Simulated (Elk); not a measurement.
## BaCoSO: spin-resolved bands and density of states

How do the spin channels of BaCoSO fill?

Main program and level: Elk 11.2.3 (patched build); PBE with U = 3.50 eV on Co d; all-electron APW+lo, Dirac cores, scalar-relativistic bands.

## Step 1: Set-up

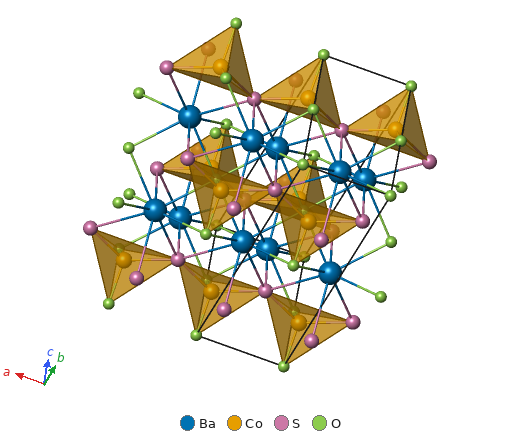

Start, viewed from a free direction; barium blue, cobalt orange, sulfur pink, oxygen green. 2×1×1 cells are drawn. This picture shows the conventional cell, with its axes. Some periodic images of atoms are drawn too.

The cell comes from a database of computed structures and need not be the stable phase.

## Step 2: Ground-state run

Bands and densities of states are read from a converged potential, so the magnetic state comes first.

This is the lowest of the starts that converged (antiferro +-).

The last three numbers of an atom's line are a seed field in its sphere. It points against the wanted moment and shrinks by the factor reducebf each loop.

Contents of elk.in:

```
tasks
  0

xctype
  20

rgkmax
  7.0

nempty
  8

swidth
  0.001837

reducebf
  0.6

epsengy
  1e-05

maxscl
  100

lmaxi
  3

spinpol
  .true.

sppath
  './'

avec
  3.81291929892 -12.20176694492 0.00000000000
  3.81291929892 12.20176694492 0.00000000000
  0.00000000000 0.00000000000 11.67764573507

atoms
  4
  'Ba.in'
  2
  0.6136220000 0.3863780000 0.2500000000   0.000000 0.000000 0.000000
  0.3863780000 0.6136220000 0.7500000000   0.000000 0.000000 0.000000
  'Co.in'
  2
  0.9056390000 0.0943610000 0.2500000000   0.000000 0.000000 -0.300000
  0.0943610000 0.9056390000 0.7500000000   0.000000 0.000000 0.300000
  'S.in'
  2
  0.3095670000 0.6904330000 0.2500000000   0.000000 0.000000 0.000000
  0.6904330000 0.3095670000 0.7500000000   0.000000 0.000000 0.000000
  'O.in'
  2
  0.0000000000 0.0000000000 0.5000000000   0.000000 0.000000 0.000000
  0.0000000000 0.0000000000 0.0000000000   0.000000 0.000000 0.000000

ngridk
  6 6 4

dft+u
  1 1
  2 2 0.128623 0.000000
```

Started as:

```
$ OMP_NUM_THREADS=8 elk
```

Numbers of over 12 decimals in the logs are rounded to 6 here.

The program printed:

```text
Warning(init1): few empty states an atom for a second variation :    8.000000000
 they are its basis, with spin, DFT+U, afieldc (12 by default), in Hartree-Fock and RDMFT; 30 and more for pressures
Warning(gndstate): core states of species 2 leak from the muffin-tin :   0.2178494531E-02
Warning(gndstate): forces or DFT+U at lmaxo under 8 : 6
  [figures from our tests cut]: type lmaxo 8 and lmaxapw 10

--- INFO.OUT ---
┌─────────────────────────┐
│ Elk code version 11.2.3 │
└─────────────────────────┘

All units are atomic (Hartree, Bohr, etc.)

┌─────────────────────────────────────────────────┐
│ Ground-state run starting from atomic densities │
└─────────────────────────────────────────────────┘

Lattice vectors :
   3.812919299      -12.20176694       0.000000000
   3.812919299       12.20176694       0.000000000
   0.000000000       0.000000000       11.67764574

Species : 1 (Ba)
 parameters loaded from : Ba.in
 name : barium
 nuclear charge    :   -56.00000000
 electronic charge :    56.00000000
 atomic mass :    250331.8071
 muffin-tin radius :    2.800000000
 number of radial points in muffin-tin :   1393
 inner part over the whole radius :   0.9950032293E-02
 number on inner part of muffin-tin    :    996
 approximate nuclear radius :   0.9171481901E-04
 number of mesh points to nuclear radius :    504
 atomic positions (lattice), magnetic fields (Cartesian) :
  1 :   0.11362200  0.38637800  0.25000000    0.00000000  0.00000000  0.00000000
  2 :  -0.11362200 -0.38637800 -0.25000000    0.00000000  0.00000000  0.00000000

Species : 2 (Co)
 parameters loaded from : Co.in
 name : cobalt
 nuclear charge    :   -27.00000000
 electronic charge :    27.00000000
 atomic mass :    107428.6517
 muffin-tin radius :    2.096158236
 number of radial points in muffin-tin :    993
 inner part over the whole radius :   0.9927323914E-02
 number on inner part of muffin-tin    :    698
 approximate nuclear radius :   0.7243775530E-04
 number of mesh points to nuclear radius :    336
 atomic positions (lattice), magnetic fields (Cartesian) :
  1 :   0.40563900  0.09436100  0.25000000    0.00000000  0.00000000 -0.30000000
  2 :  -0.40563900 -0.09436100 -0.25000000    0.00000000  0.00000000  0.30000000

Species : 3 (S)
 parameters loaded from : S.in
 name : sulphur
 nuclear charge    :   -16.00000000
 electronic charge :    16.00000000
 atomic mass :    58450.91931
 muffin-tin radius :    2.200000000
 number of radial points in muffin-tin :    793
 inner part over the whole radius :   0.9890556315E-02
 number on inner part of muffin-tin    :    554
 approximate nuclear radius :   0.6195814986E-04
 number of mesh points to nuclear radius :    251
 atomic positions (lattice), magnetic fields (Cartesian) :
  1 :  -0.19043300 -0.30956700  0.25000000    0.00000000  0.00000000  0.00000000
  2 :   0.19043300  0.30956700 -0.25000000    0.00000000  0.00000000  0.00000000

Species : 4 (O)
 parameters loaded from : O.in
 name : oxygen
 nuclear charge    :   -8.000000000
 electronic charge :    8.000000000
 atomic mass :    29165.12205
 muffin-tin radius :    1.572118677
 number of radial points in muffin-tin :    593
 inner part over the whole radius :   0.9888259888E-02
 number on inner part of muffin-tin    :    406
 approximate nuclear radius :   0.5115538663E-04
 number of mesh points to nuclear radius :    174
 atomic positions (lattice), magnetic fields (Cartesian) :
  1 :   0.50000000  0.00000000  0.50000000    0.00000000  0.00000000  0.00000000
  2 :   0.50000000  0.00000000  0.00000000    0.00000000  0.00000000  0.00000000

Total number of atoms per unit cell :    8
Total muffin-tin volume :    382.8206370
 ratio of muffin-tin to unit cell volume :   0.3523138456

Spin treatment :
 spin-polarised
 global magnetic field (Cartesian) :    0.000000000       0.000000000       0.000000000
 collinear magnetisation in z-direction

Number of Bravais lattice symmetries :    8
Number of crystal symmetries         :    8
Crystal has inversion symmetry
Real symmetric eigensolver will be used

k-point grid :      6     6     4
k-point offset :    0.000000000       0.000000000       0.000000000
k-point set is reduced with full crystal symmetry group
Total number of k-points :       39

Muffin-tin radius times maximum |G+k| :    7.000000000
 using average radius
Maximum |G+k| for APW functions       :    3.230169073
Maximum (1/2)|G+k|²                   :    5.216996120
Maximum |G| for potential and density :    12.00000000
Constant for pseudocharge density :    8
 order of it for each species :   15  15  15  15
 order of it for pair densities of each species (exact exchange by exxq0 0: 15) :   15   9  10   4
Radial integration step length :    1

G-vector grid sizes :     49    49    45
Number of G-vectors :    31721

Maximum angular momentum used for
 APW functions            :    8
 outer part of muffin-tin :    6
 inner part of muffin-tin :    3

Number of empty states         :     64
Total number of valence states :    224
Total number of core states    :    120

Third-order local-orbitals added for an l without core states : T
Total number of local-orbitals :    106

Exchange-correlation functional :     20     0     0
 Perdew-Burke-Ernzerhof, Phys. Rev. Lett. 77, 3865 (1996)
 gradient requirement :    1
 generalised gradient approximation (GGA)

DFT+U calculation
 fully localised limit (FLL)
 see Phys. Rev. B 52, R5467 (1995)
 species : 2 (Co), l = 2, U =   0.12862300, J =   0.00000000

Smearing type :    3
 Fermi-Dirac
Smearing width :   0.1837000000E-02
Effective electronic temperature (K) :    580.0787206

Mixing type :    3
 Broyden mixing, J. Phys. A: Math. Gen. 17, L317 (1984)

Kohn-Sham potential initialised from atomic data

┌──────────────────────────────┐
│ Self-consistent loop started │
└──────────────────────────────┘

┌─────────────────┐
│ Loop number : 1 │
└─────────────────┘

Energies :
 Fermi                       :     0.93803361591946E-01
 sum of occupied eigenvalues :     -12176.001525000
 electron kinetic            :      21157.423112740
 core electron kinetic       :      20297.990469571
 Coulomb                     :     -40589.234846504
 Coulomb potential           :     -32546.406089825
 nuclear-nuclear             :     -1974.6926597214
 electron-nuclear            :     -44718.321524871
 Hartree                     :      6103.7793380884
 Madelung                    :     -24316.031801591
 xc potential                :     -786.74957326736
 xc effective B-field        :    -0.251663
 external B-field            :      0.000000
 exchange                    :     -574.67882541665
 correlation                 :     -10.413811559828
 DFT+U                       :     0.686108
 electron entropic           :    -0.20465106726541E-02
 total energy                :     -20016.220309202
 (external B-field energy excluded from total)

Density of states at Fermi energy :    186.9559996
 (states/Hartree/unit cell)

Estimated indirect band gap :   0.1212909034E-02
 from k-point 23 to k-point 5
Estimated direct band gap   :   0.1605765843E-02
 at k-point 23

Charges :
 core                        :    120.0000000
 valence                     :    94.00000000
 interstitial                :    12.44930487
 muffin-tins (core leakage)
  species : 1 (Ba)
   atom 1                    :    53.53311859     (  0.5120093967E-05)
   atom 2                    :    53.53311859     (  0.5120093967E-05)
  species : 2 (Co)
   atom 1                    :    25.22074064     (  0.2195562861E-02)
   atom 2                    :    25.22074064     (  0.2195562861E-02)
  species : 3 (S)
   atom 1                    :    14.52871007     (  0.6968914508E-04)
   atom 2                    :    14.52871007     (  0.6968914508E-04)
  species : 4 (O)
   atom 1                    :    7.492778275     ( -0.1179388693E-06)
   atom 2                    :    7.492778275     ( -0.1179388693E-06)
 total in muffin-tins        :    201.5506951
 total calculated charge     :    213.9946057
 total charge                :    214.0000000
 error                       :   0.5394273930E-02

Moments :
 interstitial                :  -0.3492733501E-16
 muffin-tins
  species : 1 (Ba)
   atom 1                    :   0.1709200531E-02
   atom 2                    :  -0.1709200531E-02
  species : 2 (Co)
   atom 1                    :    2.362986258
   atom 2                    :   -2.362986258
  species : 3 (S)
   atom 1                    :   0.1451839659
   atom 2                    :  -0.1451839659
  species : 4 (O)
   atom 1                    :  -0.1256657465E-21
   atom 2                    :  -0.1256657465E-21
 total in muffin-tins        :  -0.2513314931E-21
 total moment                :  -0.3492758634E-16

[... earlier loops left out ...]

┌──────────────────┐
│ Loop number : 29 │
└──────────────────┘

Energies :
 Fermi                       :     0.240645
 sum of occupied eigenvalues :     -12148.828510866
 electron kinetic            :      21156.141528672
 core electron kinetic       :      20296.872332204
 Coulomb                     :     -40586.922917219
 Coulomb potential           :     -32543.332316215
 nuclear-nuclear             :     -1974.6926597214
 electron-nuclear            :     -44716.236275223
 Hartree                     :      6104.0060177255
 Madelung                    :     -24315.256759112
 xc potential                :     -761.29589545101
 xc effective B-field        :    -0.341828
 external B-field            :      0.000000
 exchange                    :     -574.24552110051
 correlation                 :     -10.415991733122
 DFT+U                       :     0.765448
 electron entropic           :    -0.21323166864356E-10
 total energy                :     -20014.677453662
 (external B-field energy excluded from total)

Density of states at Fermi energy :   0.2808602065E-06
 (states/Hartree/unit cell)

Estimated indirect band gap :   0.7624191841E-01
 from k-point 4 to k-point 36
Estimated direct band gap   :   0.7721315771E-01
 at k-point 4

Charges :
 core                        :    120.0000000
 valence                     :    94.00000000
 interstitial                :    12.97260705
 muffin-tins (core leakage)
  species : 1 (Ba)
   atom 1                    :    53.67945064     (  0.5046360187E-05)
   atom 2                    :    53.67945064     (  0.5046360187E-05)
  species : 2 (Co)
   atom 1                    :    25.26344347     (  0.2178494531E-02)
   atom 2                    :    25.26344347     (  0.2178494531E-02)
  species : 3 (S)
   atom 1                    :    14.57799675     (  0.7036443905E-04)
   atom 2                    :    14.57799675     (  0.7036443905E-04)
  species : 4 (O)
   atom 1                    :    6.992805617     ( -0.1146937287E-06)
   atom 2                    :    6.992805617     ( -0.1146937287E-06)
 total in muffin-tins        :    201.0273929
 total calculated charge     :    213.9946624
 total charge                :    214.0000000
 error                       :   0.5337597904E-02

Moments :
 interstitial                :  -0.5175498530E-18
 muffin-tins
  species : 1 (Ba)
   atom 1                    :   0.4107554645E-02
   atom 2                    :  -0.4107554645E-02
  species : 2 (Co)
   atom 1                    :    2.485561809
   atom 2                    :   -2.485561809
  species : 3 (S)
   atom 1                    :   0.5475156184E-01
   atom 2                    :  -0.5475156184E-01
  species : 4 (O)
   atom 1                    :  -0.2503562846E-21
   atom 2                    :  -0.2503562846E-21
 total in muffin-tins        :  -0.5007125693E-21
 total moment                :  -0.5180505656E-18

┌──────────────────────────────┐
│ Self-consistent loop stopped │
└──────────────────────────────┘

Warning : core states of species 2 leak from the muffin-tin :   0.2178494531E-02

Warning : forces or DFT+U at lmaxo under 8 : 6

Wrote STATE.OUT
```

Elapsed: 12 min, on 8 threads of Arm Neoverse V2, shared host; peak memory 1.4 GiB.

Spin moment in the muffin-tin sphere by atom:

```tsv
atom	spin moment in the muffin-tin sphere (μB)
Ba1	0.00
Ba2	0.00
Co3	2.49
Co4	-2.49
S5	0.05
S6	-0.05
O7	0.00
O8	0.00
```

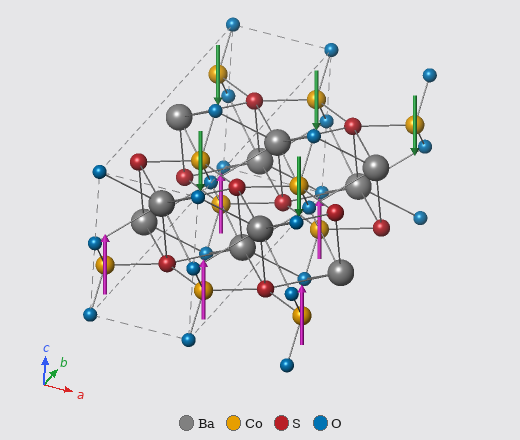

Spin moment in the muffin-tin sphere as arrows, the longest 2.49 μB. Up and down stand for the sign. Arrows give size and sign along the axis of quantisation, drawn up and down the page. The two directions have two colours. 2×1×1 conventional cells are drawn. Some periodic images of atoms are drawn too.

This step gave:

```yaml
density_of_states_at_the_fermi_level: 1.03e-8 states/eV/cell
moment_between_the_spheres: 0 μB
magnetization: 0 μB
final_state: antiferromagnetic
```

## Step 3: Levels along a path and on the mesh

The potential is kept. Point names follow a standard table for this cell's lattice and can differ from other conventions. The density of states is interpolated from the levels on the mesh (so its value at the Fermi level can differ from the smeared one of the ground-state run), and the bands are solved anew along a path of special points.

elk.in: that of step 2 with these lines changed.

```diff
@@ -1,3 +1,5 @@
 tasks
-  0
+  10
+  20
+  15
 
@@ -46,4 +48,4 @@
   2
-  0.9056390000 0.0943610000 0.2500000000   0.000000 0.000000 -0.300000
-  0.0943610000 0.9056390000 0.7500000000   0.000000 0.000000 0.300000
+  0.9056390000 0.0943610000 0.2500000000   0.000000 0.000000 -0.000300
+  0.0943610000 0.9056390000 0.7500000000   0.000000 0.000000 0.000300
   'S.in'
@@ -63 +65,15 @@
   2 2 0.128623 0.000000
+
+wplot
+  300 60 1
+  -0.35000 0.25000
+
+plot1d
+  7 84
+  0.00000000 0.00000000 0.00000000
+  -0.50000000 0.50000000 0.00000000
+  -0.27441236 0.72558764 0.00000000
+  0.27441236 0.27441236 0.00000000
+  0.00000000 0.00000000 0.00000000
+  0.00000000 0.00000000 0.50000000
+  0.27441236 0.27441236 0.50000000
```

Started as:

```
$ OMP_NUM_THREADS=8 elk
```

The program printed:

```text
┌─────────────────────────────────┐
│ Elk code version 11.2.3 started │
└─────────────────────────────────┘

Info(readinput): the functional depends on the density's gradient
 muffin-tin radial points multiplied by    2.00000
 (not where nrmtscf is given)

┌───────────────────┐
│ Current task : 10 │
└───────────────────┘
Info(checkmt): changed muffin-tin radius of species 2 (Co) from   2.4000 to   2.0962
Info(checkmt): changed muffin-tin radius of species 4 (O) from   1.8000 to   1.5721

Info(findsymcrys): atomic basis shift (lattice) :
  0.5000000000       0.000000000       0.000000000
See GEOMETRY.OUT for new atomic positions

Info(writedos):
 Total density of states written to TDOS.OUT

 Partial density of states written to PDOS_Sss_Aaaaa.OUT
 for all species and atoms

 Spin-quantisation axis :    0.000000000       0.000000000       1.000000000

 Eigenvalues of a random matrix symmetrised with the site
 symmetries in the Yₗₘ basis written to ELMIREP.OUT for all
 species and atoms. Degenerate eigenvalues correspond to
 irreducible representations of each site symmetry group

 Interstitial density of states written to IDOS.OUT

 Fermi energy is at zero in plots

 DOS units are states/Hartree/unit cell

┌───────────────────┐
│ Current task : 20 │
└───────────────────┘

Info(bandstr):
 Band structure plot written to BAND.OUT

 Fermi energy is at zero in plot

 Vertex location lines written to BANDLINES.OUT

┌───────────────────┐
│ Current task : 15 │
└───────────────────┘

Warning(init1): few empty states an atom for a second variation :    8.000000000
 they are its basis, with spin, DFT+U, afieldc (12 by default), in Hartree-Fock and RDMFT; 30 and more for pressures

Info(writelsj):
 muffin-tin L, S and J expectation values written to LSJ.OUT

┌──────────────────┐
│ Elk code stopped │
└──────────────────┘
```

The job ended after 1.7 min (8 threads; peak memory 2.2 GiB).

Electronic bands along the path, in eV, zero at the Fermi level; # counts the bands kept:

```tsv
point	up #18	up #19	up #20	up #21	down #18	down #19	down #20	down #21
Γ	-1.42	-1.38	1.77	1.99	-1.42	-1.38	1.77	1.99
Y	-1.36	-1.34	1.23	2.08	-1.36	-1.34	1.23	2.08
C0	-1.70	-1.01	1.08	1.31	-1.70	-1.01	1.08	1.31
Σ0	-1.70	-1.01	1.08	1.31	-1.70	-1.01	1.08	1.31
Γ	-1.42	-1.38	1.77	1.99	-1.42	-1.38	1.77	1.99
Z	-1.48	-1.05	1.69	1.76	-1.48	-1.05	1.69	1.76
A0	-1.81	-1.21	1.05	1.15	-1.81	-1.21	1.05	1.15
```

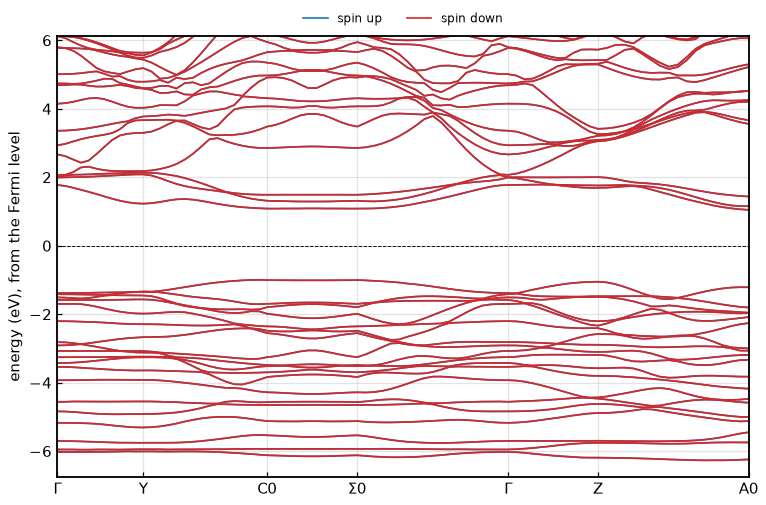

Electronic bands along the path; the two colours are the two spins.

The density of states has structure finer than the step of the table below, so its rows give means over 1 eV, whole bins alone (the curve runs from -9.52 to 6.75 eV). Peaks (eV: height): up -5.8: 6.93, -4.6: 6.16, -3.3: 7.19, -2.0: 5.94; down -5.8: 6.92, -4.6: 6.16, -3.3: 7.19, -2.0: 5.94; Ba1 p up -4.8: 0.0443, -3.4: 0.05, -3.0: 0.0361, -2.7: 0.045; Ba1 p down -4.6: 0.043, -3.7: 0.0456, -3.3: 0.0667, -1.7: 0.0433; Co3 d up -5.8: 4.01, -5.1: 2.17, -4.8: 2.46, -4.6: 3.14.

Table of density of states by energy, zero at the Fermi level; means over each step; 7 of 10 lines; values in states/eV/cell:

```tsv
energy (eV)	up	down	Ba1 p up	Ba1 p down	Co3 d up	Co3 d down	S5 p up
-7	0	0	0	0	0	0	0
-6	2.98	2.98	0.00629	0.00394	1.48	0.0367	0.142
-5	2.87	2.87	0.0208	0.0152	1.40	0.0593	0.156
-4	3.07	3.07	0.0218	0.0272	0.404	0.445	0.146
-3	4.29	4.29	0.0301	0.0304	0.613	0.475	0.247
-2	4.40	4.40	0.0180	0.0202	0.596	0.652	0.679
-1	1.39	1.39	0.00716	0.00449	0.104	0.483	0.151
0	0	0	0	0	0	0	0
1	1.37	1.37	8.2e-4	0.00287	0.00923	0.848	0.0125
2	1.66	1.66	8.4e-4	0.00199	0.0101	1.10	0.0122
3	1.70	1.70	0.00611	0.00437	0.0191	0.134	0.0275
4	3.60	3.60	0.0174	0.0174	0.0270	0.167	0.0688
5	3.21	3.21	0.0122	0.0114	0.0210	0.0871	0.0679
6	3.04	3.04	0.0128	0.0124	0.0166	0.0484	0.0998
```

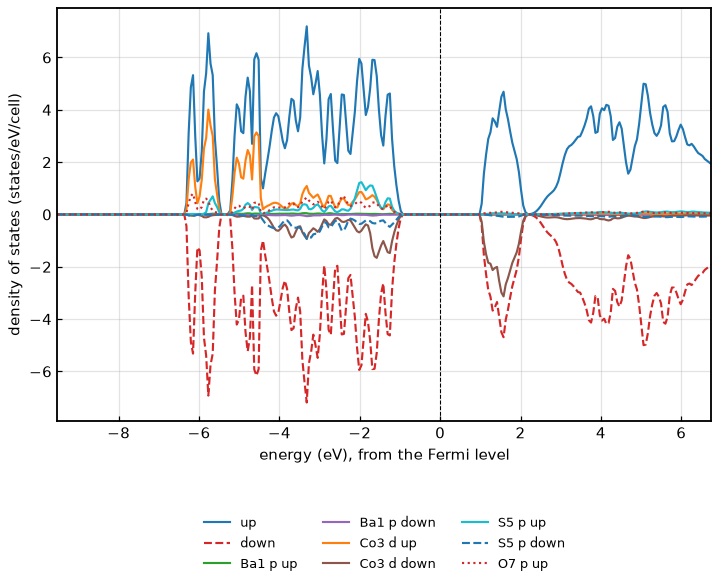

Density of states against energy. Down spins are drawn negative.

## Step 4: Results

```json
{
 "state": "antiferromagnetic",
 "largest moment": "2.49 μB"
}
```

What this shows: Right at the Fermi level (the table gives means over its steps) the density of states is 0 states/eV a cell for spin up and 0 for spin down: a gap in both channels. Within the window shown, the centres of the Co3 d states of the two spins lie 4.1 eV apart, a rough measure of the splitting of the spins, to which the U adds. The state is the lowest of the starts that converged. These are Kohn–Sham levels without spin–orbit coupling. With a GGA and lmaxo under 10 this build's totals carry angular errors that reach some ten meV an atom in oxides, so smaller differences are in doubt. Under a U a part-filled d shell can order its orbitals; no such lower state was searched for, and the cell's symmetry can forbid it.

[Logs and program files are shortened in this print: banners, set-up blocks, solver, clock and traceback lines can be left out without a mark of their own.]

[Logs are printed without paths, hosts, clocks, repeated set-up lines and the standing remarks that a program may print on its own settings, such as how far it seeks lower states.]

[Hosts, paths, dates, database ids (printed as entryN), source tags and the programs' standing remarks are cut or masked in the printed files.]

[Where a cell is said to come from a database of computed structures, the database is the Materials Project.]
